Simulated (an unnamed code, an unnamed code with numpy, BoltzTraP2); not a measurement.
# Carriers in RbCl, part 2 of 2

Wanted: the gap, valleys, effective masses and constant-relaxation-time transport of RbCl.

unnamed code; DFT LDA, scalar-relativistic, plane waves, PAW.

So far, gap on the ground-state mesh (eV): step 2 (a first look on a coarse mesh) 4.52; step 3 (relaxing cell and atoms, k-mesh 6×6×6, smearing width 0.02 eV) 5.10. The relaxed cell has a = 3.785 Å (conventional setting).

### 7. Effective masses

Central differences along 13 directions give the curvature at each extremum. Two step lengths are used, which the caption names.

File input.yaml:

```yaml
crystal:
  lattice:
    - [3.7846844794, 0.0, 0.0]
    - [0.0, 3.7846844794, 0.0]
    - [0.0, 0.0, 3.7846844794]
  atoms:
    - { symbol: Rb, position: [0.0, 0.0, 0.0] }
    - { symbol: Cl, position: [0.5, 0.5, 0.5] }
kpoints:
  mp_grid: { grid: [6, 6, 6] }
hamiltonian:
  xc: lda
scf:
  occupations: { method: gaussian, width: 0.01 }
  n_extra_bands: 8
output:
  eigenvalues: true
  eigenstates:
    kpoints:
      - [0.0, 0.0, 0.0]
      - [0.00481881, 0.0, 0.0]
      - [0.0, 0.00481881, 0.0]
      - [0.0, 0.0, 0.00481881]
      - [0.003407413, 0.003407413, 0.0]
      - [0.003407413, -0.003407413, 0.0]
      - [0.003407413, 0.0, 0.003407413]
      - [0.003407413, 0.0, -0.003407413]
      [... 204 more points cut here ...]
checkpoint:
  read: start.run
  write: ck
  compress: false
  write_wavefunctions: false
  write_every: 100000
```

Command:

```sh
$ dft run input.yaml --threads 2 --pin off --max-ram 5120MiB --backend cpu --events-out ev --progress --plain --runs-dir out
```

Numbers of over 12 decimals in the logs are rounded to 6 here.

Output:

```text
[...]
Crystal: 2 atoms, lattice volume = 54.211 Å³
Basis set: ecut = 420 eV, 1021 PW (Γ)
Bands: 16, of which v1, the nominal top of the filled ones, is band 8 counted from 1 (7 counted from 0)
Symmetry: 48 space group operations
[...]
k-points: 20 of 216
[...]
SCF iter   2: F=-4218.751426 eV  HF=-4218.751426 eV  |F-HF|=9.09e-13  |Δ(HF+E_count)|=   1.35e-7  Δρ=5.98e-8  dr2=1.49e-12  ethr=1.00e-12  ⟨swp⟩=4.8  Hψ=1122  notcnv=0
SCF 1 converged in 2 iterations: F = -4218.751426 eV  dr2 = 1.49e-12
[...]
SCF converged after 2 iterations
Free energy (F): -4218.751426 eV
[...]
Internal energy: -4218.751426 eV  (E = F + TS)
E sigma→0 (E₀):  -4218.751426 eV
Fermi energy:    5.924924 eV
[...]
--- Band table (eV; the first three rows and the last of 20) ---
  k-point 0: bands = [... 4 lower, -4.7975, 3.3015, 3.3015, 3.3015, 8.4765, 9.1777, 9.1777, 14.5799, ... 4 higher]
  k-point 1: bands = [... 4 lower, -4.7694, 2.7377, 3.2538, 3.2538, 9.2266, 9.4251, 9.9217, 14.4002, ... 4 higher]
  k-point 2: bands = [... 4 lower, -4.7122, 1.8569, 3.1542, 3.1542, 10.1132, 10.7764, 11.4639, 13.9687, ... 4 higher]
  k-point 19: bands = [... 4 lower, -5.2562, 1.8056, 1.8056, 1.8056, 13.2524, 13.2524, 13.2524, 13.5354, ... 4 higher]
```

Run time: 3.4 s. Hardware: 2 threads of Arm Neoverse V2, shared host; peak memory 0.32 GiB; 6.6 s of CPU time.

Numbers from this step:

```yaml
gap: 5.103 eV
least_direct_gap_at_the_extrema: 5.175 eV
```

Principal masses from central differences at 0.008 and 0.03 1/Å; none where several bands meet, where no mass tensor could be fitted or where the gap at the point is too small for a parabola. Band extrema:

```tsv
band	point	k1	k2	k3	valleys in the zone	degeneracy	E - E_VBM (eV)	direct gap there (eV)	m1 (m_e)	m2 (m_e)	m3 (m_e)	DOS mass of one valley (m_e)	conductivity mass (m_e)	non-parabolicity (1/eV)
conduction	Γ	0	0	0	1	1	5.103	5.175	0.34	0.34	0.34	0.34	0.34	-
conduction	M	0	-0.5	-0.5	3	1	5.944	5.944	0.378	0.603	0.603	0.516	0.503	-
valence	M	0	-0.5	-0.5	3	1	0	5.944	0.515	3.66	3.66	1.9	1.2	-
valence	Γ	0	0	0	1	3	-0.0719	5.175	-	-	-	-	-	-
```

Cartesian directions of the cell. Directional masses, by row:

```tsv
band	point	branch from the edge	offset from the edge (eV)	m along 100 (m_e)	m along 010 (m_e)	m along 001 (m_e)	m along 110 (m_e)	m along 101 (m_e)	m along 011 (m_e)	m along 111 (m_e)
conduction	Γ	1	0	0.339	0.339	0.339	0.341	0.341	0.341	0.341
conduction	M	1	0	0.378	0.603	0.603	0.465	0.465	0.603	0.503
valence	M	1	0	0.514	3.64	3.64	0.903	0.903	3.65	1.21
valence	Γ	1	0	5.67	5.67	5.67	5.68	5.68	5.68	2.07
valence	Γ	2	0	5.67	5.67	5.67	1.58	1.58	1.58	2.07
valence	Γ	3	0	0.419	0.419	0.419	0.519	0.519	0.519	0.564
```

Band alignment, in eV, zero at the valence-band maximum:

```tsv
	energy (eV)
conduction Γ	5.10
conduction M	5.94
valence M	0.00
valence Γ	-0.07
valence Γ	-0.07
valence Γ	-0.07
```

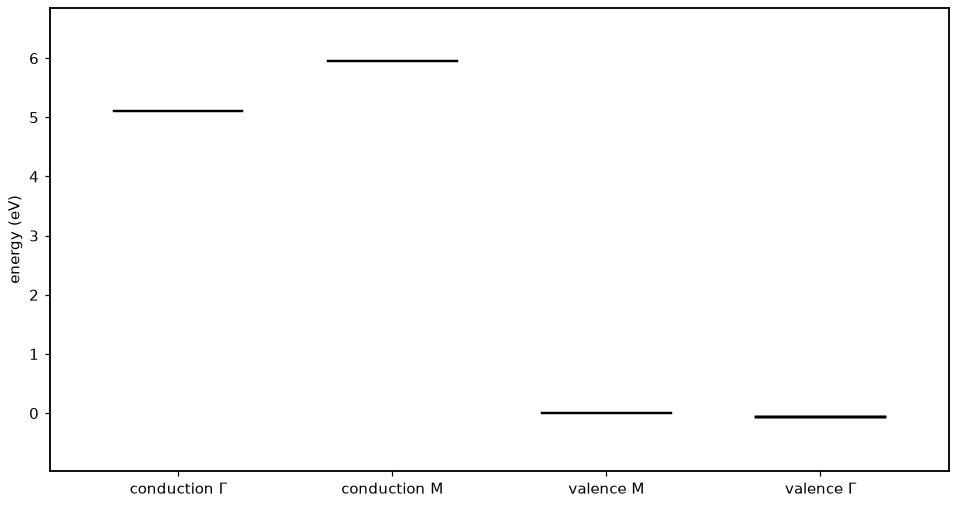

Band alignment.

The refined gap is 5.103 eV, within a few meV of the value on the ground-state mesh.

### 8. Boltzmann transport at constant relaxation time

The bands are interpolated by star functions and summed on a fine mesh. With rigid bands and one relaxation time τ, the Seebeck coefficient is free of τ and the conductivities scale with it.

This step: DFT LDA, scalar-relativistic, plane waves, PAW (unnamed code with numpy post-processing).

Numbers from this step:

```yaml
hole_density_of_states_mass_at_300_k: 4.85 m_e, all valleys
electron_density_of_states_mass_at_300_k: 0.341 m_e, all valleys; rough where light
gap_used: 5.103 eV
```

Rigid bands, constant relaxation time; rows that the mesh does not resolve are left out; x, y and z agree. Transport, by row, the first 40 of 48 rows:

```tsv
T (K)	doping (cm^-3, + holes)	mu - E_VBM (eV)	S x (uV/K)	sigma/tau x (1/(Ω m s))	kappa_e/tau x (W/(m K s))	S² sigma/tau x (W/(m K² s))	R_H, B along z (cm³/C)	Lorenz number (1e-8 V²/K²)	conductivity mass (m_e)	minority/majority carriers	mean S with tau ~ 1/DOS (uV/K)
300	-1.00e21	5.904	-26	5.64e19	4.30e14	3.81e10	-0.00623	2.54	0.499	1.70e-100	19.3
300	-3.00e20	5.543	-23.9	2.07e19	1.50e14	1.19e10	-0.0208	2.42	0.408	6.70e-94	-11.9
300	-1.00e20	5.322	-47.9	7.62e18	5.33e13	1.75e10	-0.0624	2.33	0.37	1.00e-89	-29.6
300	-3.00e19	5.199	-99.2	2.38e18	1.54e13	2.34e10	-0.208	2.15	0.355	4.10e-87	-71.5
300	-1.00e19	5.138	-170.1	8.08e17	4.79e12	2.34e10	-0.623	1.98	0.349	1.30e-85	-135.3
300	-3.00e18	5.095	-264.2	2.44e17	1.38e12	1.70e10	-2.07	1.88	0.347	2.30e-84	-222.9
300	-1.00e18	5.063	-355.9	8.14e16	4.53e11	1.03e10	-6.22	1.85	0.346	2.30e-83	-312.2
300	-1.00e17	5.002	-552.9	8.15e15	4.50e10	2.49e9	-62.2	1.84	0.346	2.50e-81	-508.1
300	1.00e17	0.204	913.7	1.85e15	1.26e10	1.55e9	32.6	2.26	1.52	2.50e-81	822.2
300	1.00e18	0.1445	715.3	1.85e16	1.26e11	9.49e9	3.26	2.26	1.52	2.50e-83	623.8
300	3.00e18	0.116	620.8	5.56e16	3.77e11	2.14e10	1.09	2.26	1.52	2.80e-84	529.2
300	1.00e19	0.0847	517.4	1.85e17	1.25e12	4.96e10	0.326	2.26	1.52	2.50e-85	425.8
300	3.00e19	0.0558	424	5.54e17	3.76e12	9.95e10	0.108	2.26	1.53	2.70e-86	332.1
300	1.00e20	0.0228	324.4	1.82e18	1.25e13	1.92e11	0.0324	2.28	1.54	2.20e-87	231.5
300	3.00e20	-0.0104	240.6	5.32e18	3.68e13	3.08e11	0.0107	2.31	1.59	2.10e-88	145.1
300	1.00e21	-0.0544	166.3	1.63e19	1.13e14	4.51e11	0.0031	2.31	1.73	1.10e-89	66.3
600	-1.00e21	5.886	-51.8	5.63e19	9.21e14	1.51e11	-0.00627	2.73	0.501	4.50e-50	33.9
600	-3.00e20	5.537	-48.2	2.06e19	2.93e14	4.78e10	-0.0209	2.37	0.411	1.30e-46	-21.1
600	-1.00e20	5.313	-91.5	7.50e18	9.73e13	6.29e10	-0.0625	2.16	0.376	2.90e-44	-58.9
600	-3.00e19	5.176	-167.2	2.34e18	2.77e13	6.53e10	-0.208	1.98	0.362	1.40e-42	-127.9
600	-1.00e19	5.096	-251.8	7.88e17	8.92e12	5.00e10	-0.624	1.89	0.358	1.90e-41	-209.2
600	-3.00e18	5.026	-351.8	2.38e17	2.64e12	2.94e10	-2.08	1.85	0.356	2.50e-40	-307.4
600	-1.00e18	4.966	-445.3	7.93e16	8.75e11	1.57e10	-6.24	1.84	0.356	2.40e-39	-400.4
600	-1.00e17	4.846	-643.3	7.93e15	8.73e10	3.28e9	-62.4	1.83	0.355	2.40e-37	-598
600	1.00e17	0.4869	1046	1.36e15	1.40e10	1.49e9	29.9	1.71	2.06	2.40e-37	945.5
600	1.00e18	0.3679	847.2	1.36e16	1.40e11	9.80e9	2.99	1.71	2.06	2.40e-39	747.1
600	3.00e18	0.311	752.5	4.10e16	4.21e11	2.32e10	0.998	1.71	2.06	2.70e-40	652.4
600	1.00e19	0.2487	648.9	1.36e17	1.40e12	5.74e10	0.299	1.71	2.07	2.40e-41	548.8
600	3.00e19	0.1917	554.4	4.09e17	4.20e12	1.26e11	0.0996	1.71	2.07	2.70e-42	454.5
600	1.00e20	0.1289	451.6	1.36e18	1.39e13	2.77e11	0.0298	1.71	2.08	2.40e-43	352.1
600	3.00e20	0.0703	359.3	4.02e18	4.10e13	5.19e11	0.00983	1.7	2.1	2.60e-44	261.2
600	1.00e21	0.0024	262.7	1.29e19	1.29e14	8.91e11	0.00285	1.67	2.18	2.10e-45	170
900	-1.00e21	5.86	-76.1	5.59e19	1.43e15	3.23e11	-0.00629	2.84	0.504	4.40e-33	30.8
900	-3.00e20	5.524	-75.7	2.03e19	4.49e14	1.16e11	-0.0209	2.46	0.417	1.10e-30	-30.1
900	-1.00e20	5.294	-128.9	7.35e18	1.39e14	1.22e11	-0.0626	2.11	0.383	6.50e-29	-85.9
900	-3.00e19	5.139	-214.4	2.28e18	3.98e13	1.05e11	-0.209	1.94	0.371	1.60e-27	-168.3
900	-1.00e19	5.035	-303.2	7.68e17	1.30e13	7.06e10	-0.626	1.88	0.367	1.80e-26	-255.5
900	-3.00e18	4.935	-404.8	2.31e17	3.86e12	3.79e10	-2.08	1.86	0.366	2.20e-25	-356.4
900	-1.00e18	4.848	-498.9	7.71e16	1.28e12	1.92e10	-6.25	1.85	0.365	2.10e-24	-450.3
900	-1.00e17	4.669	-697	7.72e15	1.28e11	3.75e9	-62.5	1.85	0.365	2.10e-22	-648.3
```

Mean of the diagonal. The Seebeck coefficient by p-type doping:

```tsv
p-type doping (cm^-3)	300 K (μV/K)	600 K (μV/K)	900 K (μV/K)
1.0e17	914	1046	1099
1.0e18	715	847	900
3.0e18	621	752	806
1.0e19	517	649	702
3.0e19	424	554	607
1.0e20	324	452	504
3.0e20	241	359	410
1.0e21	166	263	308
```

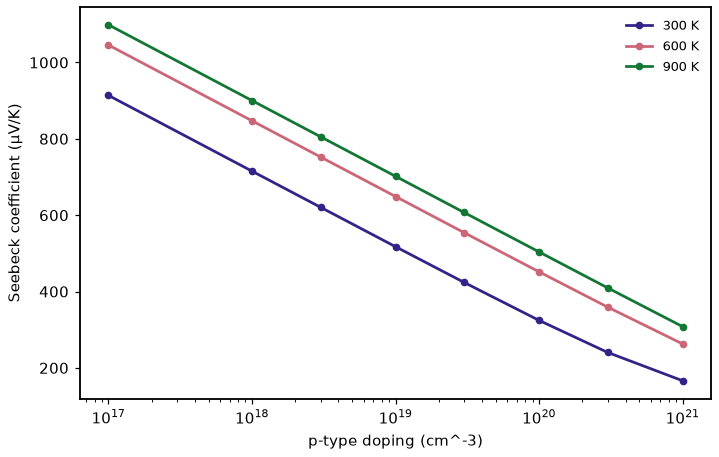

Seebeck coefficient against p-type doping.

The density of states has structure finer than the step of the table below, so its rows give means over 0.5 eV, whole bins alone (the curve runs from -1.5 to 6.58 eV). Peaks (eV: height): -1.14: 5.96, -0.22: 8.17.

Density of states against energy, zero at the valence-band maximum; means over each step:

```tsv
energy (eV)	density of states (states/eV/cell)
-1.0	4.10
-0.5	3.80
0.0	2.07
0.5	0
1.0	0
1.5	0
2.0	0
2.5	0
3.0	0
3.5	0
4.0	0
4.5	0
5.0	0.00569
5.5	0.0564
6.0	0.377
```

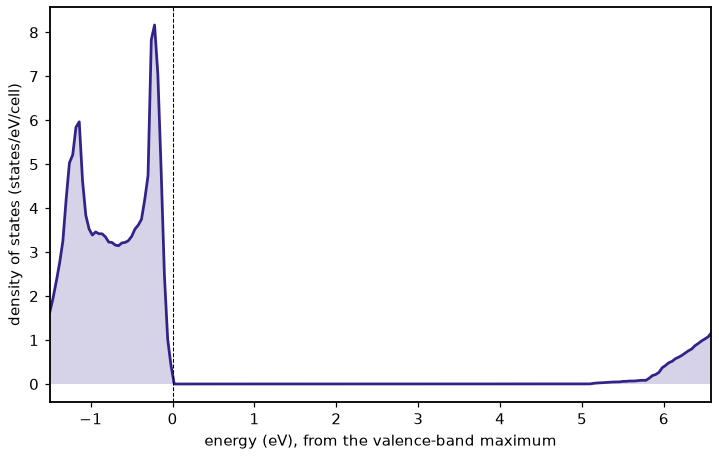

Density of states against energy.

Settings: bands on 18×18×18 points, 1452 star functions (5 a point), sums on 105×105×105; no shift of the gap.

The thermal density-of-states mass of electrons, 0.34 mₑ, agrees with 0.34 mₑ from the curvature and the valley count.

### 9. BoltzTraP2

A public code on the same bands checks the own sums.

This step: DFT LDA, scalar-relativistic, plane waves, PAW; rigid bands, constant relaxation time (BoltzTraP2 26.3.1).

Command:

```sh
$ btp2 -vv -n 2 interpolate -m 3 -e -0.16 -E 0.16 boltztrap.boltztrap
$ btp2 -vv -n 2 integrate interpolation.bt2 300:801:250
```

Output:

```text
[... loader messages cut ...]
INFO    │ successfully loaded a VASP calculation
INFO    │ Fermi energy: 0.217737
INFO    │ Number of independent second-order linear response tensors: 1
INFO    │ Nvalence (before BANDANA) = 16.0
INFO    │ BANDANA output
INFO    │ 5 0.054541 0.121326 True
INFO    │ 6 0.066356 0.121326 True
INFO    │ 7 0.066356 0.123967 True
INFO    │ 8 0.311506 0.487015 True
INFO    │ 9 0.337274 0.487015 True
INFO    │ 10 0.337274 0.487015 True
INFO    │ Nvalence (after BANDANA chops off low and high lying bands) = 6.0
INFO    │ there are 220 irreducible k points in the input
INFO    │ 660 irreducible k points have been requested
INFO    │ 48 unique rotations
INFO    │ 31680 total k points in the sphere
INFO    │ 853 irreducible k points have been generated
INFO    │ the interpolation took 0.231 s
INFO    │ about to save the results to <dir>
INFO    │ saving the results took 0.0426 s
INFO    │ successfully loaded a BT2 calculation
INFO    │ Fermi energy: 0.217737
INFO    │ sucessfully loaded interpolation.bt2
INFO    │ rebuilding the bands took 0.226 s
INFO    │ computing the DOS took 0.173 s
INFO    │ smoothing the DOS took 0.000626 s
INFO    │ Temperatures: [300. 550. 800.]
INFO    │ Fermi level from DFT: 0.217737
INFO    │ Refined Fermi level: 0.217499
INFO    │ Intrinsic chemical potential for each T: [0.21749883 0.21749883 0.21749883]
INFO    │ Chemical potentials: [0.07813165 0.0786065  0.07908134 0.07955619 0.08003103 0.08050588
INFO    │  ...
INFO    │ computing the FD moments took 0.229 s
INFO    │ trace output file: interpolation.trace
INFO    │ conductivity/seebeck output file: interpolation.condtens
INFO    │ Hall coefficient output file: interpolation.halltens
INFO    │ JSON output file: interpolation.btj
```

Elapsed: 4.1 s, on 2 threads; peak memory 0.32 GiB.

Resolved: 1.6 or more steps of the interpolation mesh to the thermal or Fermi wavevector, and some 400 points in the thermal shell; interpolated between the rows of .condtens and .halltens to the stated doping; x, y and z agree. Transport, by row:

```tsv
T (K)	doping (cm^-3, + holes)	mu - E_VBM (eV)	S x (uV/K)	sigma/tau x (1/(Ω m s))	kappa_e/tau x (W/(m K s))	R_H xyz, B along z (cm³/C)	resolved by the mesh
300	-1.00e21	5.903	-30.1	5.20e19	4.56e14	-0.00676	no
300	-3.00e20	5.546	-37	1.95e19	1.57e14	-0.0221	no
300	-1.00e20	5.322	-43.1	7.86e18	5.19e13	-0.0607	no
300	-3.00e19	5.199	-95.3	2.40e18	1.57e13	-0.207	no
300	-1.00e19	5.14	-172.5	8.12e17	4.76e12	-0.618	no
300	-1.00e18	5.064	-360.4	7.91e16	4.41e11	-6.39	no
300	1.00e18	0.1449	714.4	1.85e16	1.25e11	3.29	yes
300	1.00e19	0.0851	516.6	1.85e17	1.25e12	0.329	yes
300	3.00e19	0.0562	423.2	5.53e17	3.75e12	0.11	yes
300	1.00e20	0.0232	323.6	1.82e18	1.25e13	0.0327	yes
300	3.00e20	-0.01	240	5.29e18	3.68e13	0.0108	yes
300	1.00e21	-0.0541	166.2	1.62e19	1.14e14	0.00314	yes
550	-1.00e21	5.889	-47.9	5.54e19	8.55e14	-0.00637	yes
550	-3.00e20	5.54	-47	2.04e19	2.73e14	-0.0211	no
550	-1.00e20	5.314	-82.4	7.57e18	8.98e13	-0.0622	no
550	-3.00e19	5.182	-158.5	2.36e18	2.57e13	-0.207	no
550	-1.00e19	5.106	-242.3	7.95e17	8.23e12	-0.62	no
550	-1.00e18	4.985	-435.9	7.95e16	7.99e11	-6.24	no
550	1.00e18	0.3284	832.8	1.42e16	1.42e11	3.07	yes
550	1.00e19	0.2191	634.7	1.42e17	1.42e12	0.307	yes
550	3.00e19	0.1669	540.4	4.26e17	4.26e12	0.102	yes
550	1.00e20	0.1091	437.8	1.41e18	1.41e13	0.0306	yes
550	3.00e20	0.055	346.2	4.18e18	4.14e13	0.0101	yes
550	1.00e21	-0.0083	251.5	1.34e19	1.29e14	0.00292	yes
800	-1.00e21	5.869	-67.6	5.59e19	1.27e15	-0.0063	yes
800	-3.00e20	5.53	-67.4	2.03e19	3.96e14	-0.021	yes
800	-1.00e20	5.301	-115.8	7.41e18	1.25e14	-0.0626	no
800	-3.00e19	5.154	-200.1	2.31e18	3.53e13	-0.207	yes
800	-1.00e19	5.058	-288.4	7.78e17	1.15e13	-0.622	yes
800	-1.00e18	4.89	-483.8	7.80e16	1.13e12	-6.23	yes
800	1.00e18	0.5333	886.7	1.18e16	1.33e11	2.74	yes
800	1.00e19	0.3745	688.4	1.18e17	1.34e12	0.274	yes
800	3.00e19	0.2986	593.9	3.54e17	4.02e12	0.0912	yes
800	1.00e20	0.2151	490.5	1.18e18	1.34e13	0.0273	yes
800	3.00e20	0.1381	396.8	3.51e18	3.97e13	0.009	yes
800	1.00e21	0.0507	296.2	1.14e19	1.28e14	0.00261	yes
```

Where its mesh resolves the carriers it lies within 1 µV/K of the own sums, in the mean over directions.

### 10. What came out

```yaml
gap: 5.103 eV, indirect
valence_band_maximum: M
conduction_band_minimum: Γ
electron_masses_m: 0.34, 0.34, 0.34
hole_masses_m: 0.515, 3.66, 3.66
hole_valleys: 3
seebeck_coefficient_at_300_k_n_type_1e19_cm_minus3_x_y_z: -170, -170, -170 µV/K
seebeck_coefficient_at_300_k_p_type_1e19_cm_minus3_x_y_z: 517, 517, 517 µV/K
```

RbCl has an indirect gap of 5.10 eV at this level, from M to Γ, with conductivity masses of 0.34 mₑ (from the curvature) for electrons and 1.2 mₑ for holes. The conduction valley is nearly isotropic. At 1e20 cm⁻³ and 300 K the power factor over τ is larger for holes, by a factor of 11; equal relaxation times are assumed, which favours heavy bands. BoltzTraP2 and the finer own interpolation differ by 1 µV/K in the median over 6 shared points, 1 at most. Between 1e17 and 1e18 cm⁻³ the Seebeck coefficient of holes falls by 198 µV/K, the (k/e) ln 10 = 198 µV/K a decade of a non-degenerate gas. At 300 K and 1e18 cm⁻³ the holes give a Lorenz number of 2.26e-8 V²/K², against 1.86e-8 for one parabolic band: non-parabolic or further bands raise it, and so does an edge that the interpolation resolves poorly, so the value is rough. Holes in wide-gap halides tend to trap themselves and hop, and such crystals are hard to dope, so the p-type rows are formal. Semilocal functionals usually give gaps that are too small, and light masses that are too light along with them. Spin–orbit coupling is left out, which can shift and split bands of the heavier elements.

[Launcher and loader lines and one remark on files are left out of these logs.]

[Logs are printed without paths, hosts, clocks, repeated set-up lines and the standing remarks that a program may print on its own settings, such as how far it seeks lower states.]

[Hosts, paths, dates, database ids (printed as entryN), source tags and the programs' standing remarks are cut or masked in the printed files.]
